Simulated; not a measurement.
# SiH₂ (singlet): inputs that go wrong at angle H2–Si1–H3 = 73.8°

2 inputs are run for SiH₂ (singlet) as typed; the log has to tell whether the result can be used and what must change.

Program: an electronic-structure code, Gaussian basis. Level of theory: the settings change from run to run. These are calculated values, not measurements.

## (1) The system

The geometry derives from a PBE0/def2-TZVP stationary point (not a proven minimum). One angle is set to the value named; bond lengths are kept.

3 atoms, charge 0, spin multiplicity 1.

Atoms are counted from 1 here; the program's logs count them from 0.

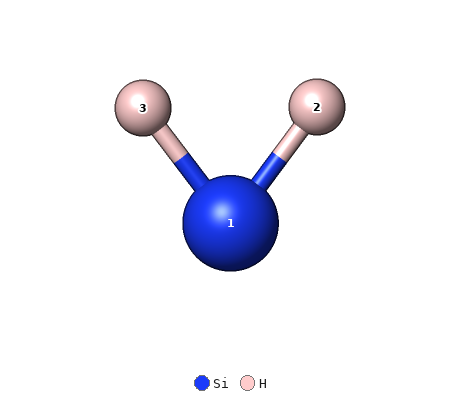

The structure; silicon blue, hydrogen pink; atoms are numbered from 1 in the order of the file.

## (2) Input 1

File in.yaml:

```yaml
crystal:
  periodic: [false, false, false]
  atoms:
    - {symbol: Si, position_ang: [0.000000, -0.081700, 0.000000]}
    - {symbol: H, position_ang: [0.000000, 1.138249, -0.915963]}
    - {symbol: H, position_ang: [0.000000, 1.138249, 0.915963]}
basis:
  gaussian: {orbitals: cc-pVDZ}
magnetization: {spin_polarized: false}
correlation: {method: fic_mrcisd_q, electrons: valence}
scf: {lower_state_search: off}
output: {forces: true}
```

Command:

```console
$ dft run in.yaml --threads 1 --pin off --events-out ev --progress --plain --max-ram 2393MiB
```

Output:

```text
Error: this correlation method needs an active space: name one as the reference
```

It took 0.03 s on 1 thread of Intel Xeon 6975P-C, shared host.

What is wrong: The run was refused. This method needs an active space and has none. Fix: add an active_space block.

## (3) Input 2

File in.yaml:

```yaml
crystal:
  periodic: [false, false, false]
  atoms:
    - {symbol: Si, position_ang: [0.000000, -0.081700, 0.000000]}
    - {symbol: H, position_ang: [0.000000, 1.138249, -0.915963]}
    - {symbol: H, position_ang: [0.000000, 1.138249, 0.915963]}
basis:
  gaussian: {orbitals: cc-pVTZ-DK}
magnetization: {spin_polarized: false, initial_magnetization: 6}
hamiltonian: {xc: hf}
output: {orbitals: {seedname: orbitals}}
```

The command is unchanged.

Output:

```text
Functional definition: HF
  name "HF"
  cite "Fock, Z. Phys. 61, 126 (1930) doi:10.1007/BF01340294"
  parent pbe
  exchange = exact_x
  correlation = 0
476 factors; their error is unknown
mean field evaluation 1: about -7888.8394 eV, gradient 1.5e1 eV
mean field evaluation 2: about -7891.5591 eV, gradient 5.3e0 eV
mean field evaluation 4: about -7891.7352 eV, gradient 4.0e-1 eV
mean field evaluation 8: about -7891.9524 eV, gradient 1.9e-1 eV
mean field -7891.95254001 eV, -290.0239064879 hartree, gradient 1.3e-5 eV, S^2 12.000000; 0 other end points of the search recorded, 0 dependent functions left out
reference -7891.95254001 eV, -290.0239064879 hartree; 11, 5 occupied and 51, 57 virtual orbitals, 476 factors
Total energy: -7891.95254001 eV, -290.0239064879 hartree
Relativity: scalar
```

Run time: 0.18 s. Hardware: 1 thread of Intel Xeon 6975P-C, shared host.

Diagnosis: The run converged, which proves nothing about the input. Far too many unpaired electrons are asked for. Its energy belongs to the state of multiplicity 7, not to the singlet that was meant. To mend it, set initial_magnetization to that of the wanted state.

## (4) How the runs ended

| input | level | ended | cause | time |
| --- | --- | --- | --- | --- |
| 1 | 'fic_mrcisd_q'/cc-pVDZ | refused | this method needs an active space and has none | 0.03 s |
| 2 | HF/cc-pVTZ-DK | converged | far too many unpaired electrons are asked for | 0.18 s |

1 refused, 1 converged. The input that converges on a wrong geometry or spin is the dangerous one: no error points at it, so geometry and ⟨S²⟩ have to be checked.
